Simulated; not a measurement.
# Single-point calculation, with input and output: C2H4N (charge +1)

The run: single-point calculation of C2H4N, charge +1. Method and program: RKS r2SCAN-D4/def2-TZVPP.

The geometry comes from this level: PBE0-D4/def2-TZVP.

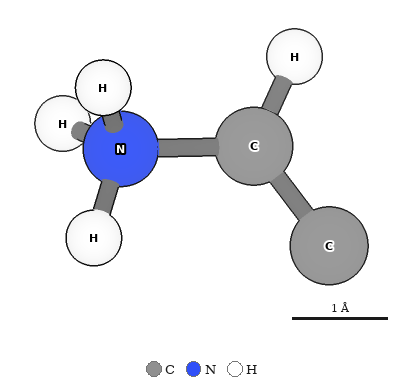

**Figure 1.** The input geometry (ball-and-stick view, seen at a tilt). Bond lengths as drawn: C–C 1.31 Å, C–H 1.09 Å, C–N 1.45 Å and H–N 1.03 Å.

Input
```yaml
crystal:
  periodic: [false, false, false]
  atoms:
    - {symbol: C, position_ang: [-1.053538, -0.567538, -0.651183]}
    - {symbol: C, position_ang: [-0.374466, -0.082807, 0.364856]}
    - {symbol: N, position_ang: [1.018555, 0.325606, 0.288682]}
    - {symbol: H, position_ang: [-0.896874, 0.014792, 1.318041]}
    - {symbol: H, position_ang: [1.603460, -0.216006, 0.936264]}
    - {symbol: H, position_ang: [1.397490, 0.186539, -0.654835]}
    - {symbol: H, position_ang: [1.130329, 1.320034, 0.519846]}
basis:
  gaussian: {orbitals: def2-TZVPP}
total_charge: 1
hamiltonian: {xc: r2scan, dispersion: d4}
```

Launch command:
```bash
dft run in.yaml --threads 2 --pin off --events-out ev --progress --plain --max-ram 4352MiB
```

The program's output
```
Functional definition: r2SCAN
  name "r2SCAN"
  cite "Furness, Kaplan, Ning, Perdew & Sun, J. Phys. Chem. Lett. 11, 8208 (2020) doi:10.1021/acs.jpclett.0c02405"
  cite "Furness, Kaplan, Ning, Perdew & Sun, J. Phys. Chem. Lett. 11, 9248 (2020) doi:10.1021/acs.jpclett.0c03077"
  parent r2scan
  parameter k0 = 0.174
  parameter k1 = 0.065
  parameter a1 = 4.9479
  exchange = r2scan_x(k0 = k0, k1 = k1, a1 = a1)
  correlation = r2scan_c
751 factors; their error is unknown
mean field evaluation 1: about -3603.5049 eV, gradient 8.0e1 eV
mean field evaluation 2: about -3588.9633 eV, gradient 1.1e2 eV
mean field evaluation 4: about -3615.8579 eV, gradient 9.3e0 eV
mean field evaluation 8: about -3616.0733 eV, gradient 4.7e-1 eV
mean field evaluation 16: about -3616.0735 eV, gradient 3.2e-5 eV
mean field -3616.07353224 eV, -132.8882512471 hartree, gradient 3.2e-5 eV, S^2 0.000000; 0 other end points of the search recorded, 0 dependent functions left out
reference -3616.07354158 eV, -132.8882515903 hartree; 11, 11 occupied and 138, 138 virtual orbitals, 751 factors
Total energy: -3616.08941401 eV, -132.8888348913 hartree
```

Summary

| quantity | value |
| --- | --- |
| outcome | converged |
| total energy | −3616.0894 eV |
| mean-field energy | −3616.0735 eV |
| dispersion energy | −0.0159 eV |
| SCF solution under orbital rotations | stable |
| hardware | 2 threads of Arm Neoverse V2, 23 GiB of memory available, shared host |
| wall time | 1.9 s (CPU time 3.5 s) |
| peak memory | 0.14 GiB |
